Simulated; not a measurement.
# WS2: levels of theory, part 3 of 4

The task, for WS2: compare levels of theory; the runs are relaxing cell and atoms, single point and dielectric response.

DFT PBE+D3(BJ), scalar-relativistic, plane waves, PAW, and further levels as typed in the inputs. Earlier steps stand in the parts before.

## 4. Single point

The COD entry's cell or inner coordinates are ideal or old and differ from later refinements, so a difference from it is no clean test against experiment.

It takes the final geometry of step 2.

Contents of input.yaml:

```yaml
crystal:
  lattice:
    - [3.1540839481, 0.0, 0.0]
    - [-1.577041974, 2.7315168247, 0.0]
    - [0.0, 0.0, 12.1401688169]
  atoms:
    - { symbol: W, position: [0.3333333333, 0.6666666667, 0.25] }
    - { symbol: W, position: [0.6666666667, 0.3333333333, 0.75] }
    - { symbol: S, position: [0.3333333333, 0.6666666667, 0.6202872808] }
    - { symbol: S, position: [0.6666666667, 0.3333333333, 0.1202872808] }
    - { symbol: S, position: [0.3333333333, 0.6666666667, 0.8797127192] }
    - { symbol: S, position: [0.6666666667, 0.3333333333, 0.3797127192] }
scf:
  occupations: { method: fixed }
output:
  forces: false
  stress: false
  eigenvalues: true
  optics:
    e_range: [0, 5]
    de: 0.04
    sigma: 0.08
    bands: { spectra_wanted_up_to: 8 }
    nscf_kmesh: { grid: [24, 24, 6] }
kpoints:
  mp_grid: { grid: [12, 12, 3] }
  band_path:
    path:
      - [[0.0, 0.0, 0.0], [0.5, 0.0, 0.0], [0.33333333, 0.33333333, 0.0], [0.0, 0.0, 0.0], [0.0, 0.0, 0.5], [0.5, 0.0, 0.5], [0.33333333, 0.33333333, 0.5], [0.0, 0.0, 0.5]]
      - [[0.5, 0.0, 0.5], [0.5, 0.0, 0.0]]
      - [[0.33333333, 0.33333333, 0.5], [0.33333333, 0.33333333, 0.0]]
    npoints: 14
```

Started as:

```
$ dft run input.yaml --threads 16 --pin off --max-ram 30720MiB --backend cpu --events-out ev --progress --plain --runs-dir out
```

Output:

```text
Warning: RAYON_NUM_THREADS=16 ignored (pool sized by the plan → 16); use --threads N
Engine: dft, x86_64-unknown-linux-gnu
Pseudopotentials: kind: paw
Pseudopotential: W, paw, valence charge 14, recommended cutoff 420 eV (normal), W.paw
Pseudopotential: S, paw, valence charge 6, recommended cutoff 420 eV (normal), S.paw
Functional definition: PBE
  parameter kappa = 0.804
  parameter beta = 0.06672455060314922
  exchange = pbe_x(kappa = kappa, mu = beta*pi^2/3)
  correlation = pbe_c(beta = beta)
Crystal: 6 atoms, lattice volume = 104.593 Å³
Basis set: ecut = 420 eV, 2033 PW (Γ)
Bands: 32, of which v1, the nominal top of the filled ones, is band 26 counted from 1 (25 counted from 0)
Symmetry: 24 space group operations
Space group: P63/mmc (ITA 194), of the structure as read, at distance tolerance 4.7e-5 Å
k-points: 38 of 432
Non-local potential: W, projectors of the file, l = 0: 3, l = 1: 2, l = 2: 2, l = 3: 1
Non-local potential: S, projectors of the file, l = 0: 2, l = 1: 2, l = 2: 2
PAW form: soft (Blöchl's): semilocal exchange-correlation on the pseudo side does not see the compensation charge
PAW one-centre angular grid: W, 590 points (default); XC on 64 Gauss nodes
PAW one-centre angular grid: S, 110 points (default); XC on 64 Gauss nodes
Initial density: superposition of atomic densities (neutral atoms: chi_scale 0, normalization atom), corrected by the library's trained network
Initial wavefunctions: pseudopotential atomic-orbital guess
Functional: x = pbe(κ = 0.804, μ = 0.2195149727645171), c = pbe(β = 0.06672455060314922)
SCF iter   1: F=—  HF=-24382.698455 eV  |F-HF|=—  |Δ(HF+E_count)|=         —  Δρ=5.14e-3  dr2=1.05e-2  ethr=1.77e-3  ⟨swp⟩=5.0  Hψ=4888  notcnv=0  defer=113
preconditioner: auto → Resta (q_TF=auto, 2.428 Å⁻¹)  ε∞=7.6  [insulator: Δε(μ)=0.888 eV  Ē_g=8.457 eV  n_scr=26 (ndim 8)  ℏωp=21.8 eV  f_vac=0.012  ε∞_Penn≈7.6]
SCF iter   2: F=—  HF=-24382.704040 eV  |F-HF|=—  |Δ(HF+E_count)|=   5.58e-3  Δρ=2.85e-3  dr2=2.51e-3  ethr=2.01e-5  ⟨swp⟩=2.0  Hψ=2009  notcnv=0  defer=149
SCF iter   3: F=—  HF=-24382.708389 eV  |F-HF|=—  |Δ(HF+E_count)|=   4.35e-3  Δρ=8.07e-4  dr2=4.26e-4  ethr=4.82e-6  ⟨swp⟩=2.0  Hψ=1779  notcnv=0  defer=151
SCF iter   4: F=—  HF=-24382.708646 eV  |F-HF|=—  |Δ(HF+E_count)|=   2.57e-4  Δρ=9.77e-5  dr2=1.64e-5  ethr=8.19e-7  ⟨swp⟩=2.0  Hψ=1740  notcnv=0  defer=145
SCF iter   5: F=—  HF=-24382.708649 eV  |F-HF|=—  |Δ(HF+E_count)|=   3.48e-6  Δρ=3.18e-5  dr2=1.18e-6  ethr=3.15e-8  ⟨swp⟩=2.0  Hψ=1748  notcnv=0  defer=56
SCF iter   6: F=—  HF=-24382.708651 eV  |F-HF|=—  |Δ(HF+E_count)|=   1.10e-6  Δρ=8.39e-6  dr2=8.29e-8  ethr=2.26e-9  ⟨swp⟩=2.0  Hψ=1783  notcnv=0  defer=52
SCF iter   7: F=—  HF=-24382.708651 eV  |F-HF|=—  |Δ(HF+E_count)|=   8.15e-8  Δρ=1.42e-6  dr2=2.82e-9  ethr=1.59e-10  ⟨swp⟩=2.0  Hψ=1846  notcnv=0  defer=52
SCF iter   8: F=—  HF=-24382.708651 eV  |F-HF|=—  |Δ(HF+E_count)|=   3.55e-9  Δρ=3.06e-7  dr2=2.23e-10  ethr=5.41e-12  ⟨swp⟩=2.0  Hψ=1837  notcnv=0  defer=52
SCF iter   9: F=—  HF=-24382.708651 eV  |F-HF|=—  |Δ(HF+E_count)|=  1.56e-10  Δρ=8.00e-8  dr2=1.03e-11  ethr=1.00e-12  ⟨swp⟩=2.0  Hψ=1622  notcnv=0  defer=52
SCF iter  10: F=-24382.708651 eV  HF=-24382.708651 eV  |F-HF|=7.28e-12  |Δ(HF+E_count)|=  3.64e-12  Δρ=1.63e-8  dr2=2.68e-13  ethr=1.00e-12  ⟨swp⟩=8.7  Hψ=4202  notcnv=0
SCF 1 converged in 10 iterations: F = -24382.708651 eV  dr2 = 2.68e-13
NSCF: frozen V_eff on 129 k-points
NSCF: frozen V_eff on 244 k-points
Optics k sum: 0 of 244 k-points
[...]
output.optics: what the bands over the 48 summed would add to eps1, eps2 and the energy-loss function is held between a lower and an upper bound (9 Lanczos steps). eps1, eps2 and their loss function (loss_summed_bands) are given on every row as the summed bands alone make them. Along an axis, on a row where the two bounds hold the loss function to about 1 % of the greater of itself and 0.5 % of |1/eps|, its cell (loss_completed) is given, with the completed eps1 and eps2 that it is formed of (a cell that is left empty reads nan in the table and null in the record). The two bounds hold it so along every axis on all 126 rows up to 5.000 eV. The run works to bound the rows up to 8.000 eV and no higher ones: a peak of the loss function over that energy may be left empty with no warning. To have the run work for it, set output.optics.bands.spectra_wanted_up_to to a higher energy. perfect_screening_sum, loss_f_sum_n_eff and, beside carriers, perfect_screening_limit are those of loss_summed_bands: over the bounded function the two sums would run over rows that are not all bounded, and lack what the bands left out lay past the top of the energy grid. Bounded is said of the bands left out alone, which are those that the basis at basis.ecutwfc holds: it says nothing of that cutoff, of the k-point mesh, of what the sum inside its cells errs by (eps2_relative_error), of the factors of all_electron_strengths, nor of how far the SCF is converged. The bands left out are taken at the k-points, and what their mean over the points' cells stands off that by is in neither bound: the run's estimate of it, which the test of a row counts in, is 0.02 % of |eps| at the most among the values given; where the mean stood off by over 0.5 % the points' spread read 0.1 to 3 times that
SCF converged after 10 iterations
Free energy (F): -24382.708651 eV
Harris-Foulkes:  -24382.708651 eV  (|F-HF|=7.28e-12)
Internal energy: -24382.708651 eV  (E = F + TS)
E sigma→0 (E₀):  -24382.708651 eV
Fermi energy:    12.072292 eV
--- Per-component energies (eV) ---
  E_band       = -357.254917
  E_kinetic    = 1334.637760
  E_local      = -3359.515565  (includes V_loc(G=0)·N_el)
  E_nonlocal   = 114.824737
  E_hartree    = 1327.212538
  E_xc         = -925.245434
  E_vxc        = -831.360906  (∫ρ·V_xc dr)
  E_paw        = -19526.335556  (= ΣΔE_a)
  E_vpaw       = -270.265900  (= ΣTr[D̂ρ^β])
  E_aug_tail   = -0.000123  (compensation charges beyond the density's cutoff)
  E_ewald      = -3348.287008
  E_smearing   = -0.000000  (= −TS)
  E_closure    = 0.000000  (closes the sum)
  Σ components = -24382.708651   (vs F -24382.708651, Δ=0.00e0)
--- Band table (eV; the first three rows and the last of 38) ---
  k-point 0: bands = ["-62.5180", "-62.5180", "-26.8188", "-26.8188", "-26.6367", "-26.6367", "-26.6367", "-26.6367", "-3.6376", "-3.3538", "-2.1297", "-1.6009", "4.3058", "5.5101", "8.0793", "8.5559", "8.5559", "8.5741", "8.5741", "9.7819", "9.7819", "9.8502", "9.8502", "10.6526", "10.7741", "12.0723", "14.3207", "14.3207", "14.3337", "14.3337", "14.3397", "14.3397"]
  k-point 1: bands = ["-62.5180", "-62.5180", "-26.8188", "-26.8188", "-26.6367", "-26.6367", "-26.6366", "-26.6366", "-3.5797", "-3.4412", "-1.9850", "-1.7243", "4.5493", "5.1266", "8.5603", "8.5603", "8.5694", "8.5694", "8.6174", "9.6684", "9.7990", "9.7990", "9.8331", "9.8331", "11.5018", "11.9398", "14.3063", "14.3063", "14.3128", "14.3128", "14.4209", "14.4209"]
  k-point 2: bands = ["-62.5167", "-62.5167", "-26.8143", "-26.8142", "-26.6619", "-26.6618", "-26.6425", "-26.6425", "-3.5193", "-3.2355", "-2.0773", "-1.5639", "4.4482", "5.6516", "7.9101", "8.2432", "8.2736", "8.6678", "8.6937", "9.3480", "9.5923", "9.6668", "9.8458", "10.7775", "10.7916", "11.8242", "14.2014", "14.2218", "14.2240", "14.2886", "14.3150", "14.4793"]
  k-point 37: bands = ["-62.4965", "-62.4965", "-26.9097", "-26.9097", "-26.8740", "-26.8740", "-26.7418", "-26.7418", "-0.9509", "-0.9509", "-0.8876", "-0.8876", "5.4624", "5.5606", "5.9020", "5.9020", "6.7501", "6.8997", "7.2514", "7.2514", "8.1737", "8.1737", "8.9724", "8.9724", "11.3071", "11.4259", "13.3302", "13.3302", "14.2650", "14.9187", "15.4038", "15.4038"]
```

Wall time 25 s (16 threads of Intel Xeon 6975P-C (Granite Rapids), shared host); peak memory 3.5 GiB.

From bands.tsv, the levels nearest the gap at the path's corners, in eV from the valence-band top:

```tsv
point	band 23	band 24	band 25	band 26	band 27	band 28	band 29	band 30
Γ	-2.22	-1.42	-1.30	0.00	2.25	2.25	2.26	2.26
M	-2.04	-1.79	-1.78	-1.57	2.27	2.32	2.53	2.86
K	-2.94	-2.94	-0.81	-0.57	1.26	1.26	1.91	3.25
Γ	-2.22	-1.42	-1.30	0.00	2.25	2.25	2.26	2.26
A	-2.26	-2.26	-0.31	-0.31	2.23	2.23	2.23	2.23
L	-1.91	-1.91	-1.66	-1.66	2.29	2.29	2.73	2.73
H	-3.17	-3.17	-0.71	-0.71	1.26	1.26	2.50	2.50
A	-2.26	-2.26	-0.31	-0.31	2.23	2.23	2.23	2.23
L	-1.91	-1.91	-1.66	-1.66	2.29	2.29	2.73	2.73
M	-2.04	-1.79	-1.78	-1.57	2.27	2.32	2.53	2.86
H	-3.17	-3.17	-0.71	-0.71	1.26	1.26	2.50	2.50
K	-2.94	-2.94	-0.81	-0.57	1.26	1.26	1.91	3.25
```

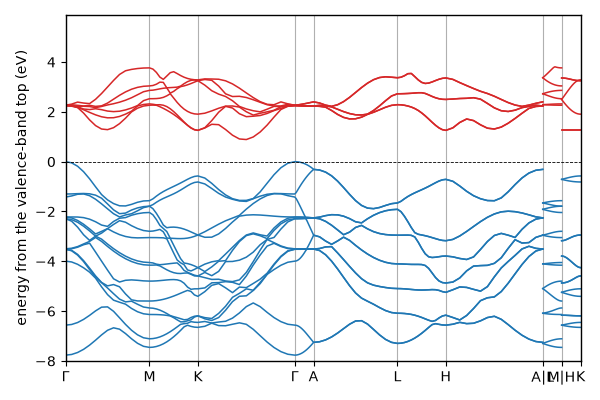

Bands along the path; filled bands blue, empty bands red. Deeper bands lie below the window drawn.

## 5. Dielectric response

It takes the final geometry of step 2.

Contents of input.yaml:

```yaml
crystal:
  lattice:
    - [3.1540839481, 0.0, 0.0]
    - [-1.577041974, 2.7315168247, 0.0]
    - [0.0, 0.0, 12.1401688169]
  atoms:
    - { symbol: W, position: [0.3333333333, 0.6666666667, 0.25] }
    - { symbol: W, position: [0.6666666667, 0.3333333333, 0.75] }
    - { symbol: S, position: [0.3333333333, 0.6666666667, 0.6202872808] }
    - { symbol: S, position: [0.6666666667, 0.3333333333, 0.1202872808] }
    - { symbol: S, position: [0.3333333333, 0.6666666667, 0.8797127192] }
    - { symbol: S, position: [0.6666666667, 0.3333333333, 0.3797127192] }
scf:
  occupations: { method: fixed }
output:
  forces: false
  stress: false
  eigenvalues: true
kpoints:
  mp_grid: { grid: [12, 12, 3] }
dielectric: {}
```

Started as:

```
$ dft run input.yaml --threads 16 --pin off --max-ram 30720MiB --backend cpu --events-out ev --progress --plain --runs-dir out
```

Output (excerpt; [...] marks lines left out):

```text
Warning: RAYON_NUM_THREADS=16 ignored (pool sized by the plan → 16); use --threads N
[...]
Pseudopotentials: kind: paw
Pseudopotential: W, paw, valence charge 14, recommended cutoff 420 eV (normal), W.paw
Pseudopotential: S, paw, valence charge 6, recommended cutoff 420 eV (normal), S.paw
Functional definition: PBE
[...]
Crystal: 6 atoms, lattice volume = 104.593 Å³
[...]
         0.00000    0.00000    0.25086
    site 4:
         0.27786   -0.00000    0.00000
         0.00000    0.27786    0.00000
         0.00000    0.00000    0.25086
    site 5:
         0.27786   -0.00000   -0.00000
         0.00000    0.27786   -0.00000
        -0.00000   -0.00000    0.25086
  Z* charge neutrality: 5.321e-3 e pre-enforcement
  solved inside a basis spanned on kpoints, on 12×12×4 k-points, its susceptibility summed on 24×24×6: ε∞ is read to err by 5.5e-2, Z* by 1.8e-2 e (field_mesh: kpoints solves on kpoints); Z* is corrected for what the basis lacks
```

Wall time 24 s (16 threads of Intel Xeon 6975P-C (Granite Rapids), shared host); peak memory 2 GiB.

## 6. Dielectric response

It takes the final geometry of step 3.

Contents of input.yaml:

```yaml
crystal:
  lattice:
    - [3.1877088137, 0.0, 0.0]
    - [-1.5938544069, 2.7606368126, 0.0]
    - [0.0, 0.0, 14.8553895002]
  atoms:
    - { symbol: W, position: [0.3333333333, 0.6666666667, 0.25] }
    - { symbol: W, position: [0.6666666667, 0.3333333333, 0.75] }
    - { symbol: S, position: [0.3333333333, 0.6666666667, 0.6442398644] }
    - { symbol: S, position: [0.6666666667, 0.3333333333, 0.1442398644] }
    - { symbol: S, position: [0.3333333333, 0.6666666667, 0.8557601356] }
    - { symbol: S, position: [0.6666666667, 0.3333333333, 0.3557601356] }
scf:
  occupations: { method: fixed }
output:
  forces: false
  stress: false
  eigenvalues: true
kpoints:
  mp_grid: { grid: [12, 12, 3] }
dielectric: {}
```

Started as:

```
$ dft run input.yaml --threads 16 --pin off --max-ram 30720MiB --backend cpu --events-out ev --progress --plain --runs-dir out
```

Output (excerpt; [...] marks lines left out):

```text
Warning: RAYON_NUM_THREADS=16 ignored (pool sized by the plan → 16); use --threads N
[...]
Pseudopotentials: kind: paw
Pseudopotential: W, paw, valence charge 14, recommended cutoff 420 eV (normal), W.paw
Pseudopotential: S, paw, valence charge 6, recommended cutoff 420 eV (normal), S.paw
Functional definition: PBE
[...]
Crystal: 6 atoms, lattice volume = 130.729 Å³
[...]
         0.00000    0.00000    0.08416
    site 4:
         0.24931   -0.00000    0.00000
        -0.00000    0.24931    0.00000
        -0.00000    0.00000    0.08416
    site 5:
         0.24931   -0.00000    0.00000
        -0.00000    0.24931   -0.00000
        -0.00000   -0.00000    0.08416
  Z* charge neutrality: 6.024e-3 e pre-enforcement
  solved inside a basis spanned on kpoints, on 12×12×4 k-points, its susceptibility summed on 16×16×4: ε∞ is read to err by 5.8e-2, Z* by 1.7e-2 e (field_mesh: kpoints solves on kpoints); Z* is corrected for what the basis lacks
```

Wall time 21 s (16 threads of Intel Xeon 6975P-C (Granite Rapids), shared host); peak memory 2.4 GiB.

(Part 3 of 4 ends here.)
